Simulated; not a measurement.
## Two runs on Cd₄TeSe₃

System: Cd₄TeSe₃ (P-43m, 8 atoms in the cell).
Method of run A: DFT, PBE, plane waves, PAW, no spin polarisation.

The structure was made by a generator, so it may or may not be a known phase. Text and figures count atoms from 1; the logs count them from 0 in places.

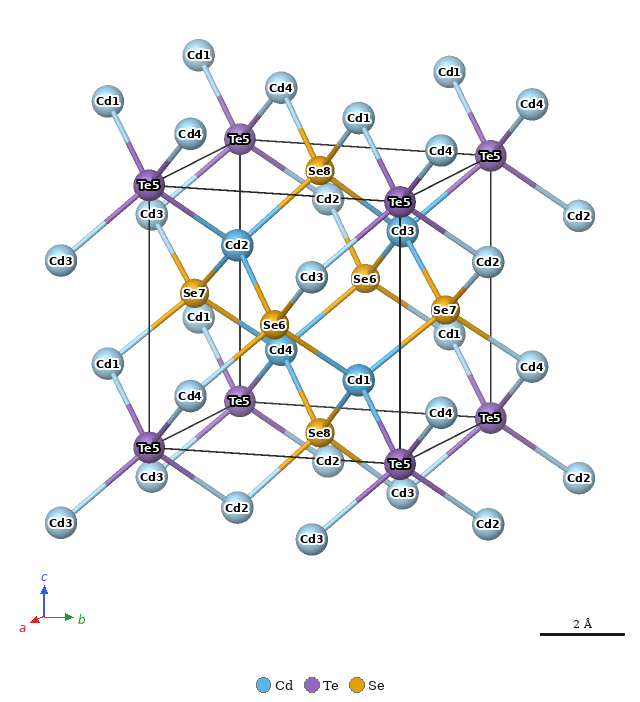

Figure 1. The input geometry (ball-and-stick view of the cell of the calculation, seen slightly off an axis; neighbours outside the cell are drawn fainter; atoms are numbered from 1 in the order of the input). An atom can appear more than once, as a periodic image.

### Input file, run A
```yaml
crystal:
  lattice:
    - [6.4259310935, 0.0, 0.0]
    - [0.0, 6.4259310935, 0.0]
    - [0.0, 0.0, 6.4259310935]
  atoms:
    - { symbol: Cd, position: [0.7419322639, 0.7419322639, 0.2580677361] }
    - { symbol: Cd, position: [0.7419322639, 0.2580677361, 0.7419322639] }
    - { symbol: Cd, position: [0.2580677361, 0.7419322639, 0.7419322639] }
    - { symbol: Cd, position: [0.2580677361, 0.2580677361, 0.2580677361] }
    - { symbol: Te, position: [0.0, 0.0, 0.0] }
    - { symbol: Se, position: [0.0, 0.5, 0.5] }
    - { symbol: Se, position: [0.5, 0.0, 0.5] }
    - { symbol: Se, position: [0.5, 0.5, 0.0] }
basis:
  ecutwfc: 420
kpoints:
  mp_grid: { grid: [6, 6, 6] }
hamiltonian:
  xc: pbe
scf:
  occupations: { method: gaussian, width: 0.02 }
  mixing: { algorithm: msr1, beta: 0.9, ndim: 2 }
output:
  forces: true
  eigenvalues: true
  stress: true
```

Command:
```bash
dft run input.yaml --threads 1 --pin off --max-ram 2560MiB --backend cpu --events-out ev --progress --plain --runs-dir out
```

Hardware: 1 thread of Intel Xeon @ 2.50GHz (Skylake/Cascade Lake), 189 GiB of memory available, shared host.

### Output, shortened to warnings, some set-up lines, iterations and results (run A)
```
Basis set: ecut = 420 eV, 5185 PW (Γ), exchange–correlation on 90×90×90 points (8 copies of the dense FFT grid, shifted against one another)
Symmetry: 24 space group operations
k-points: 20 of 216 (time reversal used)
Initial density: superposition of atomic densities (neutral atoms: chi_scale 0, normalization atom), corrected by the library's trained network
[...]
SCF iter   1: F=—  HF=-56409.539242 eV  |F-HF|=—  |Δ(HF+E_count)|=         —  Δρ=1.33e-3  dr2=1.11e-2  ethr=1.77e-3  ⟨swp⟩=6.2  Hψ=6282  notcnv=0  defer=20
SCF iter   2: F=—  HF=-56409.539190 eV  |F-HF|=—  |Δ(HF+E_count)|=   5.22e-5  Δρ=5.52e-4  dr2=8.64e-4  ethr=7.70e-6  ⟨swp⟩=2.4  Hψ=2861  notcnv=0  defer=186
SCF iter   3: F=—  HF=-56409.539253 eV  |F-HF|=—  |Δ(HF+E_count)|=   6.33e-5  Δρ=2.25e-4  dr2=2.80e-4  ethr=6.00e-7  ⟨swp⟩=2.0  Hψ=2743  notcnv=0  defer=106
SCF iter   4: F=—  HF=-56409.539275 eV  |F-HF|=—  |Δ(HF+E_count)|=   2.14e-5  Δρ=9.44e-5  dr2=6.09e-5  ethr=1.94e-7  ⟨swp⟩=2.0  Hψ=2674  notcnv=0  defer=106
SCF iter   5: F=—  HF=-56409.539332 eV  |F-HF|=—  |Δ(HF+E_count)|=   5.71e-5  Δρ=5.66e-5  dr2=2.15e-5  ethr=4.23e-8  ⟨swp⟩=2.0  Hψ=2220  notcnv=0  defer=106
SCF iter   6: F=—  HF=-56409.539357 eV  |F-HF|=—  |Δ(HF+E_count)|=   2.58e-5  Δρ=3.88e-5  dr2=7.25e-6  ethr=1.50e-8  ⟨swp⟩=2.0  Hψ=2674  notcnv=0  defer=106
SCF iter   7: F=—  HF=-56409.539350 eV  |F-HF|=—  |Δ(HF+E_count)|=   7.48e-6  Δρ=1.54e-5  dr2=1.88e-6  ethr=5.03e-9  ⟨swp⟩=2.0  Hψ=2674  notcnv=0  defer=106
SCF iter   8: F=—  HF=-56409.539352 eV  |F-HF|=—  |Δ(HF+E_count)|=   2.52e-6  Δρ=9.28e-6  dr2=6.68e-7  ethr=1.31e-9  ⟨swp⟩=2.0  Hψ=1854  notcnv=0  defer=106
SCF iter   9: F=-56409.539354 eV  HF=-56409.539354 eV  |F-HF|=6.34e-9  |Δ(HF+E_count)|=   1.44e-6  Δρ=2.80e-6  dr2=2.02e-8  ethr=6.94e-11  ⟨swp⟩=8.3  Hψ=7135  notcnv=0
SCF 1 converged in 9 iterations: F = -56409.539354 eV  dr2 = 2.02e-8
SCF converged after 9 iterations
Free energy (F): -56409.539354 eV
Harris-Foulkes:  -56409.539354 eV  (|F-HF|=6.34e-9)
Internal energy: -56409.539354 eV  (E = F + TS)
E sigma→0 (E₀):  -56409.539354 eV
Fermi energy:    6.117804 eV
--- Per-component energies (eV) ---
  E_band       = -3647.131090
  E_kinetic    = 2548.236985
  E_local      = -25655.323841  (includes V_loc(G=0)·N_el)
  E_nonlocal   = -1962.384791
  E_hartree    = 12294.769194
  E_xc         = -1139.317292
  E_vxc        = -1278.895972  (∫ρ·V_xc dr)
  E_paw        = -26731.947309  (= ΣΔE_a)
  E_vpaw       = -1888.319336  (= ΣTr[D̂ρ^β])
  E_aug_tail   = -0.001943  (compensation charges beyond the density's cutoff)
  E_ewald      = -15763.570356
  E_smearing   = -0.000000  (= −TS)
  E_closure    = 0.000000  (closes the sum)
  Σ components = -56409.539354   (vs F -56409.539354, Δ=0.00e0)
--- Forces (eV/Å), atoms counted from 1 ---
  atom   1  Cd     0.00005365     0.00005365    -0.00005365
  atom   2  Cd     0.00005365    -0.00005365     0.00005365
  atom   3  Cd    -0.00005365     0.00005365     0.00005365
  atom   4  Cd    -0.00005365    -0.00005365    -0.00005365
  atom   5  Te    -0.00000000     0.00000000    -0.00000000
  atom   6  Se    -0.00000000    -0.00000000    -0.00000000
  atom   7  Se    -0.00000000     0.00000000    -0.00000000
  atom   8  Se    -0.00000000    -0.00000000     0.00000000
  max |Σ_I F_I| component: 1.38e-16 eV/Å
--- Stress (GPa, compression-positive) ---
       -2.128651       0.000000       0.000000
        0.000000      -2.128651       0.000000
        0.000000      -0.000000      -2.128651
  P = ⅓ Tr σ = -2.1287 GPa (-21.287 kbar)
```

The input of run B differs as follows (lines with − go, lines with + come):
```diff
-    - [6.4259310935, 0.0, 0.0]
-    - [0.0, 6.4259310935, 0.0]
-    - [0.0, 0.0, 6.4259310935]
+    - [6.1736697464, 0.0, 0.0]
+    - [0.0, 6.1736697464, 0.0]
+    - [0.0, 0.0, 6.1736697464]
-    - { symbol: Cd, position: [0.7419322639, 0.7419322639, 0.2580677361] }
-    - { symbol: Cd, position: [0.7419322639, 0.2580677361, 0.7419322639] }
-    - { symbol: Cd, position: [0.2580677361, 0.7419322639, 0.7419322639] }
-    - { symbol: Cd, position: [0.2580677361, 0.2580677361, 0.2580677361] }
+    - { symbol: Cd, position: [0.741234441, 0.741234441, 0.258765559] }
+    - { symbol: Cd, position: [0.741234441, 0.258765559, 0.741234441] }
+    - { symbol: Cd, position: [0.258765559, 0.741234441, 0.741234441] }
+    - { symbol: Cd, position: [0.258765559, 0.258765559, 0.258765559] }
+  ecutrho_ratio: 4
+  precision: f64
-  mixing: { algorithm: msr1, beta: 0.9, ndim: 2 }
+  eigensolver: { kind: davidson }
```

Predict how the results change.

With the same functional and potentials, run B lies 3.5 meV per atom higher (other lines of the input change too). The gap on the mesh goes from 0.31 to 0.54 eV. The pressure goes from −2.13 to 3.00 GPa. The volume per atom goes from 33.17 to 29.41 Å³. The SCF takes 7 iterations against 9. The plane waves at Γ go from 5185 to 4625. On the same kind of shared host run B took about 1.7 times as long.

### Output, shortened to warnings, some set-up lines, iterations and results (run B)
```
Basis set: ecut = 420 eV, 4625 PW (Γ), exchange–correlation on 90×90×90 points (8 copies of the dense FFT grid, shifted against one another)
Symmetry: 24 space group operations
k-points: 20 of 216 (time reversal used)
Initial density: superposition of atomic densities (neutral atoms: chi_scale 0, normalization atom), corrected by the library's trained network
[...]
SCF iter   1: F=—  HF=-56409.511771 eV  |F-HF|=—  |Δ(HF+E_count)|=         —  Δρ=1.10e-3  dr2=6.40e-3  ethr=1.77e-3  ⟨swp⟩=9.0  Hψ=7346  notcnv=0
SCF iter   2: F=—  HF=-56409.511407 eV  |F-HF|=—  |Δ(HF+E_count)|=   3.64e-4  Δρ=5.38e-4  dr2=1.53e-3  ethr=4.44e-6  ⟨swp⟩=6.8  Hψ=4676  notcnv=0  defer=25
SCF iter   3: F=—  HF=-56409.511561 eV  |F-HF|=—  |Δ(HF+E_count)|=   1.54e-4  Δρ=1.95e-4  dr2=1.94e-4  ethr=1.06e-6  ⟨swp⟩=3.0  Hψ=3705  notcnv=0
SCF iter   4: F=—  HF=-56409.511663 eV  |F-HF|=—  |Δ(HF+E_count)|=   1.02e-4  Δρ=9.75e-5  dr2=4.27e-5  ethr=1.35e-7  ⟨swp⟩=3.0  Hψ=4023  notcnv=0
SCF iter   5: F=—  HF=-56409.511663 eV  |F-HF|=—  |Δ(HF+E_count)|=   1.25e-7  Δρ=2.73e-5  dr2=2.17e-6  ethr=1.49e-9  ⟨swp⟩=2.9  Hψ=6742  notcnv=0
SCF iter   6: F=—  HF=-56409.511666 eV  |F-HF|=—  |Δ(HF+E_count)|=   3.73e-6  Δρ=8.74e-6  dr2=2.24e-7  ethr=1.49e-9  ⟨swp⟩=4.0  Hψ=3859  notcnv=0
SCF iter   7: F=-56409.511667 eV  HF=-56409.511667 eV  |F-HF|=3.27e-8  |Δ(HF+E_count)|=   3.47e-7  Δρ=3.45e-6  dr2=2.77e-8  ethr=1.55e-10  ⟨swp⟩=4.0  Hψ=4265  notcnv=0
SCF 1 converged in 7 iterations: F = -56409.511667 eV  dr2 = 2.77e-8
  Residual-converged pass: ⟨swp⟩=3.0  Hψ=3000  notcnv=0  max |occ|·‖R‖ = 6.7e-6 eV (tolerance 6.7e-6 eV)  dr2=2.79e-8  dr2_onsite=3.20e-9  max |Δocc| = 1.3e-85
SCF converged after 7 iterations
Free energy (F): -56409.511667 eV
Harris-Foulkes:  -56409.511667 eV  (|F-HF|=3.27e-8)
Internal energy: -56409.511667 eV  (E = F + TS)
E sigma→0 (E₀):  -56409.511667 eV
Fermi energy:    7.855612 eV
--- Per-component energies (eV) ---
  E_band       = -3451.236045
  E_kinetic    = 2558.088521
  E_local      = -24574.009636  (includes V_loc(G=0)·N_el)
  E_nonlocal   = -1963.702416
  E_hartree    = 11849.405955
  E_xc         = -1144.931806
  E_vxc        = -1286.621758  (∫ρ·V_xc dr)
  E_paw        = -26729.676484  (= ΣΔE_a)
  E_vpaw       = -1883.784720  (= ΣTr[D̂ρ^β])
  E_aug_tail   = -0.001850  (compensation charges beyond the density's cutoff)
  E_ewald      = -16404.683952
  E_smearing   = -0.000000  (= −TS)
  E_closure    = -0.000000  (closes the sum)
  Σ components = -56409.511667   (vs F -56409.511667, Δ=0.00e0)
--- Forces (eV/Å), atoms counted from 1 ---
  atom   1  Cd     0.00011092     0.00011092    -0.00011092
  atom   2  Cd     0.00011092    -0.00011092     0.00011092
  atom   3  Cd    -0.00011092     0.00011092     0.00011092
  atom   4  Cd    -0.00011092    -0.00011092    -0.00011092
  atom   5  Te    -0.00000000     0.00000000    -0.00000000
  atom   6  Se    -0.00000000    -0.00000000     0.00000000
  atom   7  Se    -0.00000000    -0.00000000    -0.00000000
  atom   8  Se    -0.00000000     0.00000000    -0.00000000
  max |Σ_I F_I| component: 1.78e-16 eV/Å
--- Stress (GPa, compression-positive) ---
        3.004347      -0.000000       0.000000
       -0.000000       3.004347      -0.000000
        0.000000      -0.000000       3.004347
  P = ⅓ Tr σ = 3.0043 GPa (30.043 kbar)
```

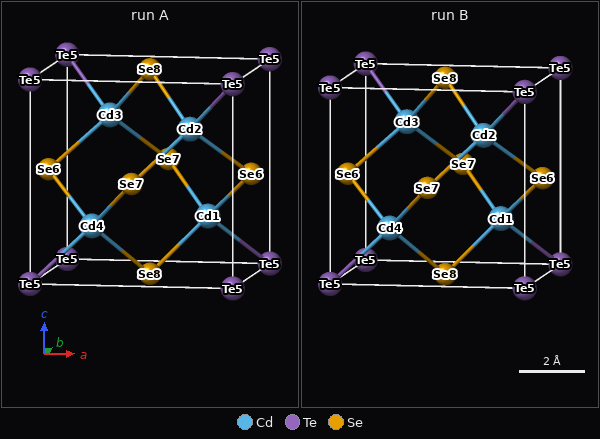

Figure 2. The two input geometries at one scale (ball-and-stick view of the cell of the calculation, seen slightly off an axis). The largest moves relative to the cell, 0.007 Å, are those of Cd1, Cd2, Cd3 and Cd4. Te and Se stay in place. The drawn cell changes as follows: a = b = c 6.426 → 6.174 Å (−3.9 %); the volume changes by −11.3 %. Among the contacts that change: Cd1–Se6 2.754 → 2.644 Å, Cd1–Te5 2.872 → 2.767 Å.

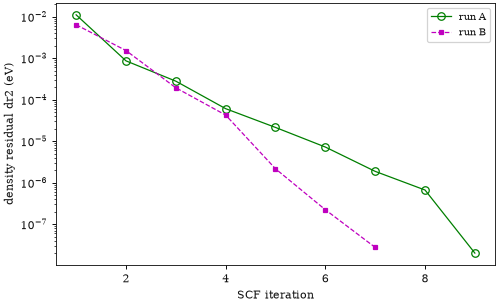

Figure 3. Convergence of the two runs: density residual dr2 against the SCF iteration. Run A takes 9 iterations in all, and run B takes 7.

### The two runs side by side

```csv
quantity,run A,run B
outcome,converged,converged
free energy per atom (eV),−7051.1924,−7051.1890
gap on the mesh (eV),0.31,0.54
pressure (GPa),−2.13,3.00
volume per atom (Å³),33.17,29.41
largest force (eV/Å),0.000,0.000
SCF iterations,9,7
irreducible k-points,20,20
plane waves at Γ,5185,4625
wall time (shared host),64 s,1.8 min
```
